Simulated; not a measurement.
# Ga_i (4-fold void) (+3) in a 80-atom cell of Ga2O3 (R-3c)

Aim: the structure, spin and electronic states of Ga_i (4-fold void) in Ga2O3 (R-3c) with charge +3. The model is a cell of 80 host atoms with 1 Ga put in.

Calculated with an electronic-structure code; plane-wave PAW DFT, PBEsol; relaxation and single points of a defect supercell at fixed charge in a uniform background.

**1. The starting structure**

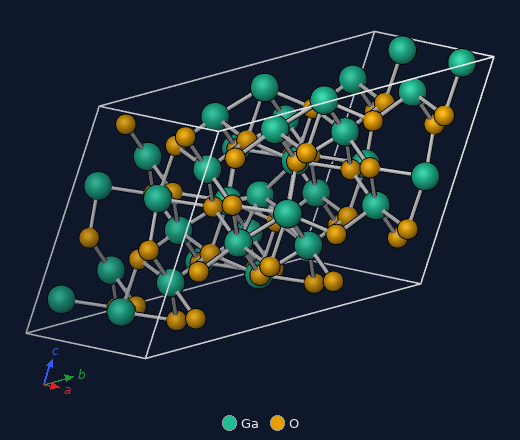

The cell as given, slightly off an axis (gallium teal, oxygen orange).

The cell holds 81 atoms: 33 Ga and 48 O. Its edges and angles: a = 10.665 Å, b = 10.665 Å, c = 10.665 Å, α = 55.9°, β = 55.9°, γ = 55.9°. It derives from Ga2O3 (space group R-3c). Nearest the centre at fractional (0.043, 0.489, 0.447): Ga81 at 0.00 Å, Ga41 at 1.82 Å, O26 at 1.82 Å, O69 at 1.82 Å, O8 at 1.82 Å, Ga33 at 2.18 Å, O75 at 2.42 Å, O17 at 2.42 Å. The cell carries charge +3.

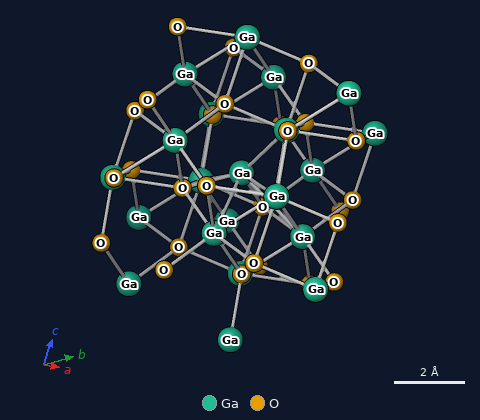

The atoms within 5 Å of the centre.

As a file:

```xyz
81
Lattice="5.0010 2.8873 8.9658 -5.0010 2.8873 8.9658 0.0000 -5.7747 8.9658" Properties=species:S:1:pos:R:3 pbc="T T T"
Ga    0.0000    0.0000   11.5084
Ga    0.0000    0.0000    8.6647
Ga    0.0000    0.0000    1.9403
Ga    0.0000    0.0000    4.7840
O     0.7571    1.5760    5.6036
O     0.9863   -1.4437    5.6036
O    -1.7434   -0.1323    5.6036
O    -0.7571   -1.5760    7.8451
O     1.7434    0.1323    7.8451
O    -0.9863    1.4437    7.8451
Ga    0.0000   -2.8873   15.9913
Ga    0.0000   -2.8873   13.1476
Ga    0.0000   -2.8873    6.4232
Ga    0.0000   -2.8873    9.2670
O     0.7571   -1.3114   10.0866
O     0.9863   -4.3310   10.0866
O    -1.7434   -3.0197   10.0866
O    -0.7571   -4.4633   12.3280
O     1.7434   -2.7550   12.3280
O    -0.9863   -1.4437   12.3280
Ga   -2.5005    1.4437   15.9913
Ga   -2.5005    1.4437   13.1476
Ga   -2.5005    1.4437    6.4232
Ga   -2.5005    1.4437    9.2670
O    -1.7434    3.0197   10.0866
O    -1.5142    0.0000   10.0866
O    -4.2439    1.3114   10.0866
O    -3.2576   -0.1323   12.3280
O    -0.7571    1.5760   12.3280
O    -3.4868    2.8873   12.3280
Ga   -2.5005   -1.4437   20.4742
Ga   -2.5005   -1.4437   17.6305
Ga   -2.5005   -1.4437   10.9061
Ga   -2.5005   -1.4437   13.7499
O    -1.7434    0.1323   14.5695
O    -1.5142   -2.8873   14.5695
O    -4.2439   -1.5760   14.5695
O    -3.2576   -3.0197   16.8109
O    -0.7571   -1.3114   16.8109
O    -3.4868    0.0000   16.8109
Ga    2.5005    1.4437   15.9913
Ga    2.5005    1.4437   13.1476
Ga    2.5005    1.4437    6.4232
Ga    2.5005    1.4437    9.2670
O     3.2576    3.0197   10.0866
O     3.4868    0.0000   10.0866
O     0.7571    1.3114   10.0866
O     1.7434   -0.1323   12.3280
O     4.2439    1.5760   12.3280
O     1.5142    2.8873   12.3280
Ga    2.5005   -1.4437   20.4742
Ga    2.5005   -1.4437   17.6305
Ga    2.5005   -1.4437   10.9061
Ga    2.5005   -1.4437   13.7499
O     3.2576    0.1323   14.5695
O     3.4868   -2.8873   14.5695
O     0.7571   -1.5760   14.5695
O     1.7434   -3.0197   16.8109
O     4.2439   -1.3114   16.8109
O     1.5142    0.0000   16.8109
Ga    0.0000    2.8873   20.4742
Ga    0.0000    2.8873   17.6305
Ga    0.0000    2.8873   10.9061
Ga    0.0000    2.8873   13.7499
O     0.7571    4.4633   14.5695
O     0.9863    1.4437   14.5695
O    -1.7434    2.7550   14.5695
O    -0.7571    1.3114   16.8109
O     1.7434    3.0197   16.8109
O    -0.9863    4.3310   16.8109
Ga    0.0000    0.0000   24.9572
Ga    0.0000    0.0000   22.1134
Ga    0.0000    0.0000   15.3891
Ga    0.0000    0.0000   18.2328
O     0.7571    1.5760   19.0524
O     0.9863   -1.4437   19.0524
O    -1.7434   -0.1323   19.0524
O    -0.7571   -1.5760   21.2938
O     1.7434    0.1323   21.2938
O    -0.9863    1.4437   21.2938
Ga   -2.2294   -1.0461    8.7786
```

The host's dielectric constants go in as inputs: (4.48, 4.48, 4.34) for the electrons alone, (13.08, 13.08, 18.82) with the ions, computed on the host (DFPT, PBEsol).

The cell's shortest repeat is 10.0 Å.

**2. Relaxing the atoms, PBEsol**

Each atom starts 0.05 Å or so off its site in a random direction. Forces are taken at one point at (¼, ¼, ¼). The cell holds 3 electrons fewer than the neutral one, with a uniform background that keeps it neutral on the whole.

File qp3.relax/input.yaml:

```yaml
crystal:
  lattice:
    - [2.50051634, 1.4436738, 4.48291352]
    - [-2.50051634, 1.4436738, 4.48291352]
    - [0.0, -2.88734754, 4.48291354]
  atoms:
    - { symbol: Ga, position: [0.85572467, 0.85572467, 0.85572467] }
    - { symbol: Ga, position: [0.64427533, 0.64427533, 0.64427533] }
    - { symbol: Ga, position: [0.14427533, 0.14427533, 0.14427533] }
    - { symbol: Ga, position: [0.35572467, 0.35572467, 0.35572467] }
    - { symbol: O, position: [0.75, 0.4472156, 0.0527844] }
    - { symbol: O, position: [0.4472156, 0.0527844, 0.75] }
    - { symbol: O, position: [0.0527844, 0.75, 0.4472156] }
    - { symbol: O, position: [0.25, 0.5527844, 0.9472156] }
    - { symbol: O, position: [0.9472156, 0.25, 0.5527844] }
    - { symbol: O, position: [0.5527844, 0.9472156, 0.25] }
  supercell: [2, 2, 2]
  defects:
    - { interstitial: { symbol: Ga, position: [0.043095, 0.488884, 0.447135] } }
total_charge: 3
basis:
  ecutwfc: 420
  xc_grid: 2
hamiltonian:
  xc: pbesol
  pseudopotentials: { kind: paw, paw: { folder: soft_1 }, xc_functional: pbe }
kpoints:
  mp_grid: { grid: [1, 1, 1], shift: [0.25, 0.25, 0.25] }
scf:
  occupations: { method: fixed }
  max_iter: 60
output:
  forces: true
  charged_corrections:
    epsilon: [4.48, 4.48, 4.34]
    static_epsilon: [13.08, 13.08, 18.82]
relax:
  f_tol: 0.02
  max_steps: 80
  random_displacement: { amplitude: 0.05, seed: 8176 }
checkpoint:
  write: "../qp3.relax.run"
  compress: false
  write_wavefunctions: true
  write_every: 100000
```

On the command line:

```
> dft run input.yaml --threads 4 --pin off --max-ram 15073MiB --backend cpu --events-out ev --progress --plain --runs-dir out
```

Numbers of over 12 decimals in the logs are rounded to 6 here.

Output:

```text
[... repeated set-up lines and file paths are left out, and long positions are rounded to six places ...]
Engine: dft, aarch64-unknown-linux-gnu
Pseudopotentials: kind: paw
Pseudopotential: Ga, paw, valence charge 13, recommended cutoff 420 eV (normal), soft_1/Ga.paw
Pseudopotential: O, paw, valence charge 6, recommended cutoff 420 eV (normal), soft_1/O.paw
Functional definition: PBEsol
  exchange = pbesol_x
  correlation = pbesol_c
Crystal: 81 atoms, lattice volume = 776.784 Å³
Basis set: ecut = 420 eV, 15215 PW (Γ), exchange–correlation on 144×144×144 points (8 copies of the dense FFT grid, shifted against one another)
Bands: 438, of which v1, the nominal top of the filled ones, is band 357 counted from 1 (356 counted from 0)
Symmetry: 1 space group operations
k-points: 1
Non-local potential: Ga, projectors of the file, l = 0: 2, l = 1: 2, l = 2: 3, l = 3: 1
Non-local potential: O, projectors of the file, l = 0: 2, l = 1: 2, l = 2: 1
PAW form: soft (Blöchl's): semilocal exchange-correlation on the pseudo side does not see the compensation charge
PAW frozen core: Ga, regenerated for the run's functional, and the local potential with it (the file was generated under x = pbe(κ = 0.804, μ = 0.219515), c = pbe(β = 0.066725))
PAW frozen core: O, regenerated for the run's functional, and the local potential with it (the file was generated under x = pbe(κ = 0.804, μ = 0.219515), c = pbe(β = 0.066725))
PAW one-centre angular grid: Ga, 590 points (default); XC on 64 Gauss nodes
PAW one-centre angular grid: O, 110 points (default); XC on 64 Gauss nodes
Initial density: superposition of atomic densities (chi_scale 0.1, normalization cell, long waves kept (reshape's long-wave potential 0.40 eV rms))
Initial wavefunctions: pseudopotential atomic-orbital guess
Functional: x = pbesol(κ = 0.804, μ = 0.123457), c = pbesol(β = 0.046)
SCF iter   1: F=—  HF=-150523.628261 eV  |F-HF|=—  |Δ(HF+E_count)|=         —  Δρ=1.35e-1  dr2=6.13e1  ethr=3.10e-3  ⟨swp⟩=5.0  Hψ=1260  notcnv=0  defer=78
preconditioner: auto → Resta (q_TF=auto, 2.690 Å⁻¹)  ε∞=4.4  [insulator: Δε(μ)=1.205 eV  Ē_g=19.238 eV  n_scr=276 (ndim 8)  ℏωp=35.6 eV  f_vac=0.000  ε∞_Penn≈4.4]
SCF iter   2: F=—  HF=-150505.562652 eV  |F-HF|=—  |Δ(HF+E_count)|=    1.81e1  Δρ=6.02e-2  dr2=1.31e1  ethr=3.10e-3  ⟨swp⟩=2.0  Hψ=832  notcnv=0  defer=77
SCF iter   3: F=—  HF=-150499.605084 eV  |F-HF|=—  |Δ(HF+E_count)|=    5.96e0  Δρ=1.80e-2  dr2=1.81e0  ethr=1.84e-3  ⟨swp⟩=2.0  Hψ=719  notcnv=0  defer=78
SCF iter   4: F=—  HF=-150498.705264 eV  |F-HF|=—  |Δ(HF+E_count)|=   9.00e-1  Δρ=5.13e-3  dr2=1.73e-1  ethr=2.53e-4  ⟨swp⟩=3.0  Hψ=722  notcnv=0  defer=79
SCF iter   5: F=—  HF=-150498.836669 eV  |F-HF|=—  |Δ(HF+E_count)|=   1.31e-1  Δρ=3.38e-3  dr2=6.26e-2  ethr=2.42e-5  ⟨swp⟩=3.0  Hψ=721  notcnv=0  defer=79
SCF iter   6: F=—  HF=-150498.844366 eV  |F-HF|=—  |Δ(HF+E_count)|=   7.70e-3  Δρ=1.14e-3  dr2=8.42e-3  ethr=8.77e-6  ⟨swp⟩=3.0  Hψ=722  notcnv=0  defer=79
SCF iter   7: F=—  HF=-150498.843219 eV  |F-HF|=—  |Δ(HF+E_count)|=   1.15e-3  Δρ=4.64e-4  dr2=1.51e-3  ethr=1.18e-6  ⟨swp⟩=2.0  Hψ=797  notcnv=0  defer=79
SCF iter   8: F=—  HF=-150498.843764 eV  |F-HF|=—  |Δ(HF+E_count)|=   5.46e-4  Δρ=1.37e-4  dr2=1.32e-4  ethr=2.11e-7  ⟨swp⟩=2.0  Hψ=717  notcnv=0  defer=79
SCF iter   9: F=—  HF=-150498.843819 eV  |F-HF|=—  |Δ(HF+E_count)|=   5.51e-5  Δρ=6.49e-5  dr2=2.70e-5  ethr=1.85e-8  ⟨swp⟩=2.0  Hψ=718  notcnv=0  defer=79
SCF iter  10: F=-150498.843822 eV  HF=-150498.843820 eV  |F-HF|=1.51e-6  |Δ(HF+E_count)|=   9.66e-7  Δρ=1.93e-5  dr2=2.70e-6  ethr=1.40e-9  ⟨swp⟩=5.0  Hψ=1435  notcnv=0
SCF 1 converged in 10 iterations: F = -150498.843822 eV  dr2 = 2.70e-6
  greatest PAW one-centre occupation: 0.998 electrons in one spin orbital (limit 2), on the Ga atom at site 40 (counted from 0), in its partial waves of l = 2
relax step   1: F+E_penalty+E_count = -150498.84382185 eV  Δ(F+E_penalty+E_count) = +0.000e0 eV  max|allowed force component| = 1.798e1 eV/Å  Δτ_max = 0.0000 Å  (10 SCF iters, dr2 threshold 1.00e-5 eV, accepted)
[... the SCF cycles and remarks between the steps are left out from here to the last step ...]
relax step   2: F+E_penalty+E_count = -150505.86147370 eV  Δ(F+E_penalty+E_count) = -7.018e0 eV  max|allowed force component| = 7.061e0 eV/Å  Δτ_max = 0.1981 Å  (7 SCF iters, dr2 threshold 1.00e-4 eV, accepted)
relax step   3: F+E_penalty+E_count = -150508.86900809 eV  Δ(F+E_penalty+E_count) = -3.008e0 eV  max|allowed force component| = 1.472e0 eV/Å  Δτ_max = 0.1949 Å  (7 SCF iters, dr2 threshold 1.00e-4 eV, accepted)
relax step   4: F+E_penalty+E_count = -150509.72155902 eV  Δ(F+E_penalty+E_count) = -8.526e-1 eV  max|allowed force component| = 5.028e-1 eV/Å  Δτ_max = 0.2000 Å  (6 SCF iters, dr2 threshold 1.00e-4 eV, accepted)
relax step   5: F+E_penalty+E_count = -150509.81330889 eV  Δ(F+E_penalty+E_count) = -9.175e-2 eV  max|allowed force component| = 1.059e-2 eV/Å  Δτ_max = 0.0875 Å  (6 SCF iters, dr2 threshold 1.58e-5 eV, accepted)
iter 1 solved again at ethr=2.11e-9 eV; its pass at ethr=3.10e-3 eV (dr2=1.51e-5 eV) is discarded
SCF iter   1: F=—  HF=-150509.813287 eV  |F-HF|=—  |Δ(HF+E_count)|=         —  Δρ=4.82e-5  dr2=1.51e-5  ethr=2.11e-9  ⟨swp⟩=1.0  Hψ=1120  notcnv=0  defer=74
SCF iter   2: F=—  HF=-150509.813317 eV  |F-HF|=—  |Δ(HF+E_count)|=   3.06e-5  Δρ=1.64e-5  dr2=2.60e-6  ethr=2.11e-9  ⟨swp⟩=2.0  Hψ=721  notcnv=0  defer=74
SCF iter   3: F=—  HF=-150509.813318 eV  |F-HF|=—  |Δ(HF+E_count)|=   2.10e-7  Δρ=1.01e-5  dr2=1.09e-6  ethr=3.63e-10  ⟨swp⟩=2.0  Hψ=662  notcnv=0  defer=74
SCF iter   4: F=-150509.813318 eV  HF=-150509.813318 eV  |F-HF|=5.50e-9  |Δ(HF+E_count)|=   1.26e-7  Δρ=2.44e-6  dr2=4.19e-8  ethr=1.40e-11  ⟨swp⟩=2.0  Hψ=1490  notcnv=0
SCF 6 converged in 4 iterations: F = -150509.813318 eV  dr2 = 4.19e-8
relax step   6: F+E_penalty+E_count = -150509.81331772 eV  Δ(F+E_penalty+E_count) = -8.829e-6 eV  max|allowed force component| = 1.052e-2 eV/Å  Δτ_max = 0.0000 Å  (4 SCF iters, accepted)
NSCF: frozen V_eff on 1 k-points
the band table was solved once a step of the walk had ended and its energy, with any forces and stress, was formed, with the checks that follow a solve (1646 applications of the Hamiltonian). They found nothing against the state; [...]
SCF converged after 4 iterations
Free energy (F): -150509.813318 eV
Harris-Foulkes:  -150509.813318 eV  (|F-HF|=5.50e-9)
Internal energy: -150509.813318 eV  (E = F + TS)
E sigma→0 (E₀):  -150509.813318 eV
Fermi energy:    9.097504 eV
--- Per-component energies (eV) ---
  E_band       = 90.157719
  E_kinetic    = 11787.525313
  E_local      = -51950.345271  (includes V_loc(G=0)·N_el)
  E_nonlocal   = -300.945560
  E_hartree    = 31394.336046
  E_xc         = -5405.053520
  E_vxc        = -6138.237475  (∫ρ·V_xc dr)
  E_paw        = -72290.203622  (= ΣΔE_a)
  E_vpaw       = -16096.529658  (= ΣTr[D̂ρ^β])
  E_aug_tail   = 0.030951  (compensation charges beyond the density's cutoff)
  E_ewald      = -63775.329786
  E_core_change = 30.172131  (= ΣΔE_core)
  E_smearing   = -0.000000  (= −TS)
  E_closure    = -0.000000  (closes the sum)
  E_deformation_potential = 56.777106  (in the stress; not in F)
  Σ components = -150509.813318   (vs F -150509.813318, Δ=0.00e0)
--- Forces (eV/Å), atoms counted from 1 ---
  atom   1  Ga    -0.00295042    -0.00103915     0.00885943
  atom   2  Ga    -0.00346040    -0.00376672     0.00169903
  [... 5 atoms left out ...]
  atom   8  O     -0.00285861     0.00351269     0.00120263
  [... 8 atoms left out ...]
  atom  17  O      0.00340956     0.00328639    -0.00637943
  [... 8 atoms left out ...]
  atom  26  O     -0.00363295     0.00283274    -0.00905712
  [... 6 atoms left out ...]
  atom  33  Ga    -0.00011756    -0.00066899     0.00603716
  [... 7 atoms left out ...]
  atom  41  Ga     0.00435243     0.00142040     0.00097930
  [... 18 atoms left out ...]
  atom  60  O      0.00138142    -0.01052079     0.00557231
  [... 8 atoms left out ...]
  atom  69  O     -0.00194378    -0.00699101     0.00536089
  [... 5 atoms left out ...]
  atom  75  O     -0.00710958    -0.00873797    -0.00594619
  [... 5 atoms left out ...]
  atom  81  Ga    -0.00162446    -0.00332533    -0.00229047
  max |Σ_I F_I| component: 9.50e-5 eV/Å
--- Charged-cell corrections in eV (Makov–Payne, q = +3.000 e, ε = [13.080, 13.080, 18.820]) ---
  F (periodic)     = -150509.813318  (uncorrected; the corrections below are reported, never added to it)
  E_corr1          = +1.377445  (monopole, q²α_M/2ε̄L, of the cell on which ε is isotropic)
  F Makov-Payne    = -150508.435873  (F + E_corr1; no measured alignment; for a localised charge, not one spread in a band: unchecked)
  no potential alignment in this run, which stands beside a crystal: run the host's input off dft write-host-input, and read the two finished runs by dft place-levels (neither reads a slab, a wire or a sheet, whose cell leaves a vacuum)
--- Band table (eV) ---
  k-point 0: bands = ["-9.7728", "-9.3001", "-9.0622", "-8.8692", [... 430 left out ...] "20.8581", "20.9750", "21.0396", "21.0406"]
--- Relaxed structure (6 steps of the walk, 6 accepted, 0 SCFs on fresh bases) ---
  F+E_penalty+E_count = -150509.81331772 eV   max|allowed force component| = 1.052e-2 eV/Å
  atoms:
    - { symbol: Ga, position: [0.429890, 0.426102, 0.427403] }
    - { symbol: Ga, position: [0.330265, 0.315780, 0.315970] }
    [... 5 atoms left out ...]
    - { symbol: O, position: [0.117528, 0.294067, 0.462281] }
    [... 8 atoms left out ...]
    - { symbol: O, position: [0.037754, 0.382731, 0.704994] }
    [... 8 atoms left out ...]
    - { symbol: O, position: [0.206133, 0.536904, 0.382651] }
    [... 6 atoms left out ...]
    - { symbol: Ga, position: [0.090411, 0.589732, 0.589572] }
    [... 7 atoms left out ...]
    - { symbol: Ga, position: [0.910379, 0.409413, 0.409709] }
    [... 18 atoms left out ...]
    - { symbol: O, position: [0.795178, 0.462353, 0.616163] }
    [... 8 atoms left out ...]
    - { symbol: O, position: [0.963388, 0.616461, 0.293883] }
    [... 5 atoms left out ...]
    - { symbol: O, position: [0.883778, 0.705043, 0.536642] }
    [... 5 atoms left out ...]
    - { symbol: Ga, position: [0.000719, 0.499588, 0.499330] }
```

It took 2.2 min on 4 threads of Arm Neoverse V1, shared host; peak memory 2.2 GiB.

Relaxation path:

```csv
step,energy less that of the first step (eV),largest force component (eV/Å)
1,0.0000,17.9770
2,-7.0177,7.0605
3,-10.0252,1.4719
4,-10.8777,0.5028
5,-10.9695,0.0106
6,-10.9695,0.0105
```

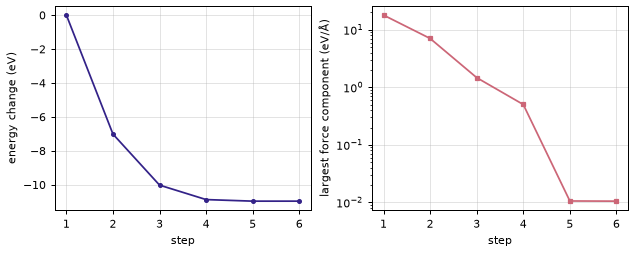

Energy and largest force along the relaxation.

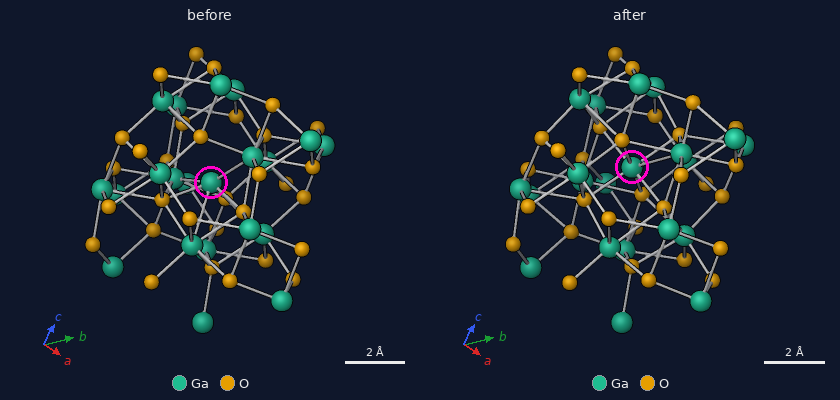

Before and after: the atoms that start within 5 Å of the centre. Ga81, which moves most, is ringed if it is among them.

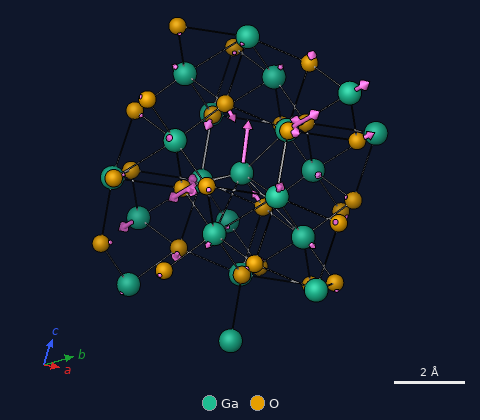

Displacements in the relaxation from the typed sites near the centre, exaggerated, the mean shift taken out; the longest in the cell stands for 0.51 Å.

The atoms that moved most (Å, from the sites as typed, ahead of the random displacement, the mean shift of all atoms taken out):

```
atom      dx      dy      dz  length
Ga81  -0.267  -0.391   0.185   0.508
Ga41   0.004   0.003  -0.484   0.484
Ga33   0.002   0.005   0.479   0.479
Ga42   0.002   0.005  -0.260   0.260
Ga34   0.004   0.004   0.254   0.254
 O60   0.149   0.075  -0.011   0.167
 O17   0.017   0.164   0.005   0.165
 O75   0.135  -0.086   0.005   0.160
```

The largest force component ends at 0.0105 eV/Å, within the tolerance of 0.02 eV/Å. The energy fell by 10.97 eV, counted from the randomly displaced start.

Neighbours of Ga81 at the end:

| atom | distance (Å) |
| --- | --- |
| O8 | 1.968 |
| O26 | 1.968 |
| O75 | 1.968 |
| O69 | 1.968 |
| O60 | 1.969 |
| O17 | 1.969 |
| Ga33 | 2.421 |
| Ga41 | 2.422 |

(Part 1 of 2 ends here.)

[Logs are printed without paths, hosts, clocks, repeated set-up lines and the standing remarks that a program may print on its own settings, such as how far it seeks lower states.]

[Hosts, paths, dates, database ids (printed as entryN), source tags and the programs' standing remarks are cut or masked in the printed files.]

[A defect's name tells the site on which it was built; relaxed atoms can leave that site.]

[For some hosts the program warned that the k-mesh of the response run may be too coarse for force constants and the static dielectric constant; such warnings are not shown here.]
